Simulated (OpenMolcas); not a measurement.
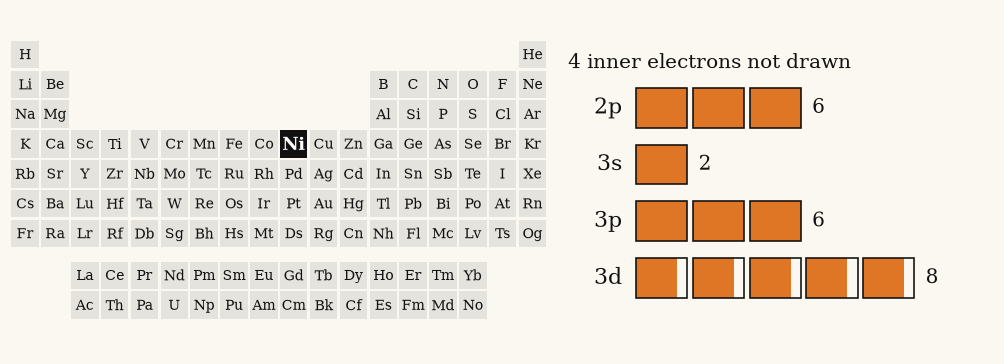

**Figure 1.** Left, the place of nickel in the periodic table; right, the outer shells of the leading configuration of the lowest level: a box for each of the 2l + 1 orbitals, shaded by the share of the shell that is filled, with the electron count at the right.

**Run report: Ni²⁺, multiconfigurational calculation**

Ni²⁺, among 4 point charges of −2 e at 1.99 Å, tetrahedron (Td), whose field is part of the energies. Computed at this level: state-averaged CASSCF, active space 8 electrons in the shell 3d, basis ANO-RCC-VTZP, DKH2 scalar Hamiltonian, spin-orbit coupling by RASSI with atomic mean-field integrals (OpenMolcas).

**Input**
```
&GATEWAY
Coord
1

Ni 0.0 0.0 0.0
Basis=ANO-RCC-VTZP
Group=NoSym
NoMove
AngMom=0.0 0.0 0.0
AMFI
XField
4 Angstrom 0
1.148927 1.148927 1.148927 -2.000000
1.148927 -1.148927 -1.148927 -2.000000
-1.148927 1.148927 -1.148927 -2.000000
-1.148927 -1.148927 1.148927 -2.000000
&SEWARD
&RASSCF
FileOrb=start.orb
Symmetry=1
Spin=3
nActEl=8 0 0
Inactive=9
Ras2=5
CIRoot=10 10 1
SDav=10
CIMx=300
Iter=120 100
PrWF=0.3
OrbListing=Nothing
MaxOrb=0
>>> COPY $Project.JobIph JOB001
&RASSCF
FileOrb=start.orb
Symmetry=1
Spin=1
nActEl=8 0 0
Inactive=9
Ras2=5
CIRoot=15 15 1
SDav=15
CIMx=300
Iter=120 100
PrWF=0.3
OrbListing=Nothing
MaxOrb=0
>>> COPY $Project.JobIph JOB002
&RASSI
NrOfJobIphs=2 10 15
1 2 3 4 5 6 7 8 9 10
1 2 3 4 5 6 7 8 9 10 11 12 13 14 15
IphNames
JOB001
JOB002
EJob
SpinOrbit
DIPRint=1.0
SOCoupling=1000.0
Subsets=2
Property=9
'ANGMOM' 1 'ANGMOM' 2 'ANGMOM' 3 'MLTPL  1' 1 'MLTPL  1' 2 'MLTPL  1' 3
'AMFI' 1 'AMFI' 2 'AMFI' 3
SOProperty=3
'ANGMOM' 1 'ANGMOM' 2 'ANGMOM' 3
```

The file start.orb holds starting orbitals from an earlier step. A driver script formed the levels outside the program, from RASSI's spin-orbit matrix and the active-space energies, averaged over the components of each term or state.

Command:
```bash
OMP_NUM_THREADS=1 MOLCAS_MEM=1689 MOLCAS_PROJECT=a pymolcas a.inp > a.log  # once for each step of the input, in one work folder
```

**Log (extracts)**
```
--- SEWARD ---
Basis set label: NI.ANO-RCC...6S5P3D2F1G.

      Electronic valence basis set:
      ------------------
      Associated Effective Charge  28.000000 au
      Associated Actual Charge     28.000000 au
      Nuclear Model: Point charge

      Shell  nPrim  nBasis  Cartesian Spherical Contaminant
         s      21       6        X
         p      15       5        X
         d      10       3                 X
         f       6       2                 X
         g       4       1                 X
                  Relativistic Douglas-Kroll-Hess integrals:
                    - DKH order of Hamiltonian: 2
                    - DKH order of Properties : 0
                  Atomic mean-field integrals
--- RASSCF ---
Wave function specifications:
      -----------------------------

      Number of closed shell electrons          18
      Number of electrons in active shells       8
      Max number of holes in RAS1 space          0
      Max nr of electrons in RAS3 space          0
      Number of inactive orbitals                9
      Number of active orbitals                  5
      Number of secondary orbitals              45
      Spin quantum number                      1.0
      State symmetry                             1
Orbital specifications:
      -----------------------

      Symmetry species                           1
                                                 a
      Frozen orbitals                            0
      Inactive orbitals                          9
      Active orbitals                            5
      RAS1 orbitals                              0
      RAS2 orbitals                              5
      RAS3 orbitals                              0
      Secondary orbitals                        45
      Deleted orbitals                           0
      Number of basis functions                 59
      Number of CSFs                            10
      Number of root(s) required                10
      Iter CI   SX   CI       RASSCF       Energy    max ROT     max BLB   max BLB  Level Ln srch  Step   QN
          iter iter root      energy       change     param      element    value   shift minimum  type update
 Nr of preliminary CI iterations:   1
      Total energies have been shifted. Add                -1000.00 au
        1   1   13    0  -522.33685710    0.00E+00  -1.01E-01*  13  30 1  3.14E-01*  0.02   0.00    SX    NO
        2   1   13    0  -522.40031798   -6.35E-02*  5.38E-02    9  23 1  2.67E-01*  0.35   0.00    SX    NO
        3   1   13    0  -522.42499856   -2.47E-02* -4.34E-02    9  23 1 -1.87E-01*  0.11   0.00    SX    NO
        4   1   13    0  -522.43204371   -7.05E-03*  3.60E-02    9  23 1  1.56E-01*  0.29   0.00    SX    NO
        5   1   13    0  -522.43955867   -7.51E-03* -1.46E-02    9  23 1 -1.25E-01*  0.14   0.56    LS   YES
        6   1   11    0  -522.45087591   -1.13E-02* -2.06E-03    7  21 1 -1.10E-02*  0.20   1.07    QN   YES
        7   1   10    0  -522.45097318   -9.73E-05* -1.29E-03   10  20 1  1.58E-03*  0.20   1.19    QN   YES
        8   1    8    0  -522.45098171   -8.54E-06*  4.74E-04    9  23 1  4.55E-04*  0.20   1.30    QN   YES
        9   1    8    0  -522.45098261   -8.91E-07*  2.04E-05    9  23 1  1.59E-04*  0.20   1.09    QN   YES
       10   1    7    0  -522.45098262   -1.80E-08*  6.32E-06    8  22 1  1.85E-05   0.20   1.14    QN   YES
       11   1    5    0  -522.45098262   -6.42E-10  -1.73E-06   12  29 1  5.36E-06   0.20   1.14    QN   YES
      Convergence after 11 iterations
       12   1    5    0  -522.45098262   -2.39E-11  -1.73E-06   12  29 1  9.54E-07   0.20   1.14    QN   YES
      Natural orbitals and occupation numbers for root  1
      sym 1:   1.066679   1.066679   2.000000   1.933321   1.933321
      Natural orbitals and occupation numbers for root  2
      sym 1:   1.895021   1.104979   2.000000   1.104979   1.895021
      Natural orbitals and occupation numbers for root  3
      sym 1:   1.885639   1.885639   1.114361   1.114361   2.000000
::    RASSCF root number  1 Total energy:  -1522.48129561
::    RASSCF root number  2 Total energy:  -1522.48129561
::    RASSCF root number  3 Total energy:  -1522.48129561
::    RASSCF root number  4 Total energy:  -1522.47677002
::    RASSCF root number  5 Total energy:  -1522.47677002
::    RASSCF root number  6 Total energy:  -1522.47677002
::    RASSCF root number  7 Total energy:  -1522.47124412
::    RASSCF root number  8 Total energy:  -1522.38812841
::    RASSCF root number  9 Total energy:  -1522.38812841
::    RASSCF root number 10 Total energy:  -1522.38812841
--- RASSCF ---
Wave function specifications:
      -----------------------------

      Number of closed shell electrons          18
      Number of electrons in active shells       8
      Max number of holes in RAS1 space          0
      Max nr of electrons in RAS3 space          0
      Number of inactive orbitals                9
      Number of active orbitals                  5
      Number of secondary orbitals              45
      Spin quantum number                      0.0
      State symmetry                             1
Orbital specifications:
      -----------------------

      Symmetry species                           1
                                                 a
      Frozen orbitals                            0
      Inactive orbitals                          9
      Active orbitals                            5
      RAS1 orbitals                              0
      RAS2 orbitals                              5
      RAS3 orbitals                              0
      Secondary orbitals                        45
      Deleted orbitals                           0
      Number of basis functions                 59
      Number of CSFs                            15
      Number of root(s) required                15
      Iter CI   SX   CI       RASSCF       Energy    max ROT     max BLB   max BLB  Level Ln srch  Step   QN
          iter iter root      energy       change     param      element    value   shift minimum  type update
 Nr of preliminary CI iterations:   1
      Total energies have been shifted. Add                -1000.00 au
        1   1   10    0  -522.36446246    0.00E+00  -3.52E-03   14  31 1 -9.60E-03*  0.20   0.00    SX    NO
        2   1   11    0  -522.36458617   -1.24E-04*  1.51E-03    7  21 1 -9.84E-03*  0.19   0.00    SX    NO
        3   1   11    0  -522.36460254   -1.64E-05*  1.50E-03    7  21 1  6.44E-03*  0.20   0.00    SX    NO
        4   1   11    0  -522.36461243   -9.89E-06* -1.26E-03    7  21 1 -5.96E-03*  0.19   0.00    SX    NO
        5   1   10    0  -522.36461934   -6.91E-06* -5.82E-04    7  21 1  5.01E-03*  0.20   0.54    LS   YES
        6   1    7    0  -522.36463886   -1.95E-05*  3.05E-05   10  20 1  4.42E-05   0.19   1.00    QN   YES
        7   1    7    0  -522.36463887   -1.35E-08*  2.21E-05   10  20 1  1.94E-05   0.19   1.63    QN   YES
        8   1    5    0  -522.36463888   -2.80E-09   1.05E-06    7  21 1  3.75E-06   0.19   1.03    QN   YES
      Convergence after  8 iterations
        9   1    5    0  -522.36463888   -3.27E-11   1.05E-06    6  17 1 -1.23E-06   0.19   1.03    QN   YES
      Natural orbitals and occupation numbers for root  1
      sym 1:   1.450833   1.556143   1.475346   1.517809   1.999869
      Natural orbitals and occupation numbers for root  2
      sym 1:   1.532956   1.469516   1.999983   1.512284   1.485260
      Natural orbitals and occupation numbers for root  3
      sym 1:   1.474494   1.999909   1.552392   1.519785   1.453420
::    RASSCF root number  1 Total energy:  -1522.40503175
::    RASSCF root number  2 Total energy:  -1522.40503175
::    RASSCF root number  3 Total energy:  -1522.40503175
::    RASSCF root number  4 Total energy:  -1522.40272041
::    RASSCF root number  5 Total energy:  -1522.40272041
::    RASSCF root number  6 Total energy:  -1522.36372540
::    RASSCF root number  7 Total energy:  -1522.36372540
::    RASSCF root number  8 Total energy:  -1522.36372540
::    RASSCF root number  9 Total energy:  -1522.36122352
::    RASSCF root number 10 Total energy:  -1522.36122352
::    RASSCF root number 11 Total energy:  -1522.36106859
::    RASSCF root number 12 Total energy:  -1522.36106859
::    RASSCF root number 13 Total energy:  -1522.36106859
::    RASSCF root number 14 Total energy:  -1522.36003474
::    RASSCF root number 15 Total energy:  -1522.19218329
--- RASSI ---
SPIN-FREE ENERGIES:
  (Shifted by EMIN (a.u.) =      -1522.4812956100)

 SF State       Relative EMIN(au)   Rel lowest level(eV)    D:o, cm**(-1)      L_eff

     1             0.0000000000        0.0000000000              0.0000         3.0
     2             0.0000000000        0.0000000000              0.0000         3.0
     3             0.0000000000        0.0000000000              0.0000         3.0
     4             0.0045255910        0.1231476036            993.2524         3.0
     5             0.0045255910        0.1231476036            993.2524         3.0
     6             0.0045255910        0.1231476036            993.2524         3.0
     7             0.0100514862        0.2735148745           2206.0462         3.0
    11             0.0762638636        2.0752454483          16737.9833         2.0
    12             0.0762638636        2.0752454483          16737.9833         2.0
    13             0.0762638636        2.0752454483          16737.9833         2.0
    14             0.0785751982        2.1381400670          17245.2627         2.0
    15             0.0785751982        2.1381400670          17245.2627         2.0
    10             0.0931671989        2.5352086355          20447.8366         1.0
     8             0.0931671989        2.5352086355          20447.8366         1.0
     9             0.0931671989        2.5352086355          20447.8366         1.0
    16             0.1175702055        3.1992482742          25803.6775         4.0
    17             0.1175702055        3.1992482742          25803.6775         4.0
    18             0.1175702055        3.1992482742          25803.6775         4.0
    19             0.1200720875        3.2673279510          26352.7771         4.0
    20             0.1200720875        3.2673279510          26352.7771         4.0
    21             0.1202270193        3.2715438582          26386.7807         4.0
    22             0.1202270193        3.2715438582          26386.7807         4.0
    23             0.1202270193        3.2715438582          26386.7807         4.0
    24             0.1212608680        3.2996763154          26613.6843         4.0
    25             0.2891123181        7.8671469550          63452.8194         0.0
     Dipole printing threshold changed to   1.00000000E+00

++ Dipole transition strengths (spin-free states):
   -----------------------------------------------
     for osc. strength at least  1.00000000E+00

  ( Max oscillator strength is only    9.1981964823044133E-007 )
--
Eigenvalues of complex Hamiltonian:
   -----------------------------------
  (Shifted by EMIN (a.u.) =      -1522.4812956100)

 SO State       Relative EMIN(au)   Rel lowest level(eV)    D:o, cm**(-1)     J-value

     1            -0.0045998840        0.0000000000              0.0000         3.2
     2            -0.0035169869        0.0294671300            237.6684         3.6
     3            -0.0035169869        0.0294671300            237.6684         2.7
     4            -0.0035169869        0.0294671300            237.6684         3.1
     5            -0.0021902094        0.0655705849            528.8624         2.9
     6            -0.0021902094        0.0655705849            528.8624         3.3
     7            -0.0001697419        0.1205503087            972.3038         3.2
     8            -0.0001697419        0.1205503087            972.3038         2.8
     9            -0.0001697419        0.1205503087            972.3038         2.8
    10             0.0048146856        0.2561834884           2066.2592         2.5
    11             0.0048146856        0.2561834884           2066.2592         2.4
    12             0.0048146856        0.2561834884           2066.2592         2.4
    13             0.0049501030        0.2598683833           2095.9799         2.2
    14             0.0049501030        0.2598683833           2095.9799         2.2
    15             0.0049501030        0.2598683833           2095.9799         2.9
    16             0.0060353255        0.2893987942           2334.1587         2.4
    17             0.0078552457        0.3389213442           2733.5850         1.9
    18             0.0078552457        0.3389213442           2733.5850         1.3
    19             0.0125309653        0.4661541567           3759.7868         2.0
    20             0.0125309653        0.4661541567           3759.7868         1.6
    21             0.0125309653        0.4661541567           3759.7868         2.0
    22             0.0754670965        2.1787335321          17572.6710         1.8
    23             0.0754670965        2.1787335321          17572.6710         1.8
    24             0.0754670965        2.1787335321          17572.6710         1.0
    25             0.0774811300        2.2335381751          18014.7003         2.0
    26             0.0774811300        2.2335381751          18014.7003         1.1
    27             0.0927931903        2.6502005633          21375.3091         1.8
    28             0.0927931903        2.6502005633          21375.3091         1.7
    29             0.0927931903        2.6502005633          21375.3091         1.1
    30             0.0930347324        2.6567732566          21428.3214         1.0
    31             0.0930347324        2.6567732566          21428.3214         2.0
    32             0.0946759513        2.7014330984          21788.5273         0.7
    33             0.0946759513        2.7014330984          21788.5273         0.6
    34             0.0946759513        2.7014330984          21788.5273         0.9
    35             0.0959018071        2.7347903349          22057.5716         0.0
    36             0.1176518840        3.3266400775          26831.1617         3.1
    37             0.1176518840        3.3266400775          26831.1617         3.0
    38             0.1176518840        3.3266400775          26831.1617         3.4
    39             0.1201591770        3.3948669963          27381.4489         3.3
    40             0.1201591770        3.3948669963          27381.4489         3.0
    41             0.1203010073        3.3987263950          27412.5771         1.6
Weights of the five most important spin-orbit-free states for each spin-orbit state.

 SO State  Total energy (au)           Spin-free states, spin, and weights
 -------------------------------------------------------------------------------------------------------
    1        -0.004600       3 1.0  0.3331    1 1.0  0.3331    2 1.0  0.3331   24 0.0  0.0006   10 1.0  0.0000
    2        -0.003517       3 1.0  0.4174    2 1.0  0.4014    4 1.0  0.0716    5 1.0  0.0390    1 1.0  0.0381
    3        -0.003517       1 1.0  0.4164    3 1.0  0.2813    2 1.0  0.1593    5 1.0  0.0633    6 1.0  0.0533
    4        -0.003517       1 1.0  0.4024    2 1.0  0.2962    3 1.0  0.1583    6 1.0  0.0573    4 1.0  0.0450
    5        -0.002190       2 1.0  0.3025    6 1.0  0.2092    1 1.0  0.2032    5 1.0  0.1627    3 1.0  0.0715
    6        -0.002190       3 1.0  0.3133    4 1.0  0.2312    1 1.0  0.1816    5 1.0  0.1186    2 1.0  0.0823
    7        -0.000170       3 1.0  0.2728    1 1.0  0.2538    6 1.0  0.1855    5 1.0  0.1799    7 1.0  0.0679
    8        -0.000170       3 1.0  0.2793    2 1.0  0.2373    4 1.0  0.1831    5 1.0  0.1346    7 1.0  0.0679
    9        -0.000170       2 1.0  0.2893    1 1.0  0.2628    4 1.0  0.1823    6 1.0  0.1322    7 1.0  0.0679
   10         0.004815       7 1.0  0.2250    3 1.0  0.2083    1 1.0  0.1954    6 1.0  0.1760    5 1.0  0.1744
   11         0.004815       7 1.0  0.2250    2 1.0  0.1983    4 1.0  0.1754    5 1.0  0.1232    1 1.0  0.1216
   12         0.004815       7 1.0  0.2250    2 1.0  0.2054    4 1.0  0.1750    6 1.0  0.1226    3 1.0  0.1116
```

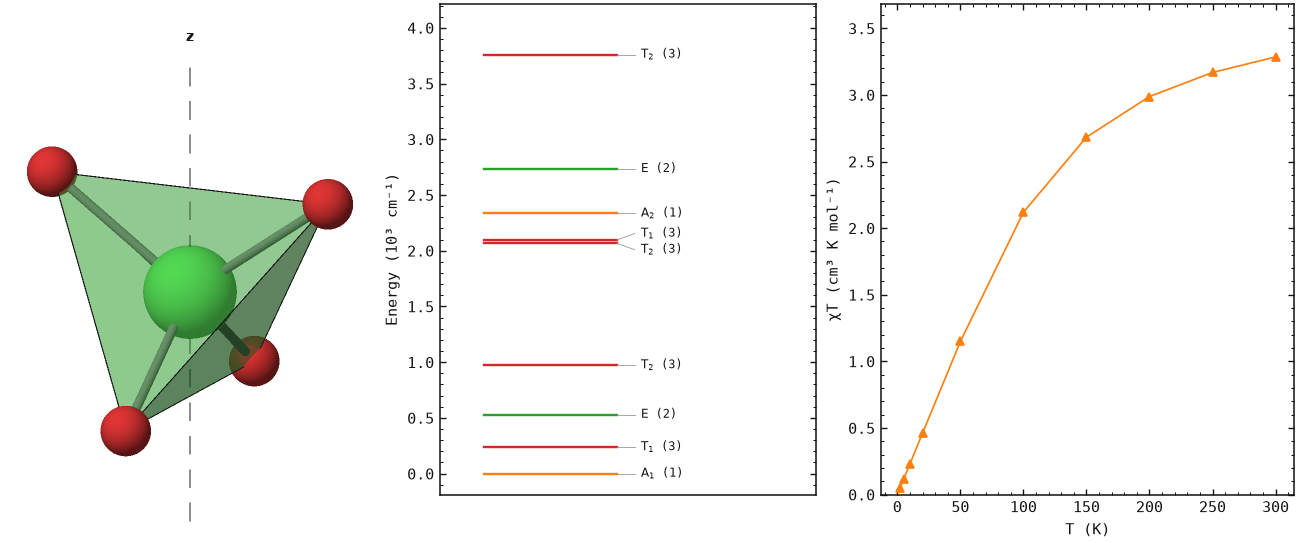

**Figure 2.** Ni²⁺ (3d⁸) among 4 point charges of −2 e at 1.99 Å, arranged as: tetrahedron (Td), with its levels and susceptibility. Labels give the representation in O, Td, D4 or D3 as the site allows (double group for half-integer spin) where it could be assigned and, in brackets, the degeneracy; spin-free states, where drawn, share the zero of the spin-orbit levels. Powder susceptibility by Van Vleck's formula. The ground level is A₁, non-degenerate, 100 % from states of spin multiplicity 3. The next level lies at 238 cm⁻¹ (T₁). χT is 0.0461 cm³ K mol⁻¹ at 2 K and 3.29 at 300 K, an effective moment of 5.13 μB.

**Summary**

- outcome: converged
- energy of the lowest spin-free term: −1522.48130 hartree
- energy of the lowest spin-orbit level: −1522.48590 hartree
- largest spread among components of a term: 0.0 cm⁻¹
- hardware: 1 thread of Arm Neoverse V1, 24 GiB of memory available, shared host
- wall time: 7.1 s

**Remarks**

Without dynamic correlation the splittings between terms come out too large, often by 20 to 50 %. Caveats: point charges lack covalency, field too small at true ligand charges.
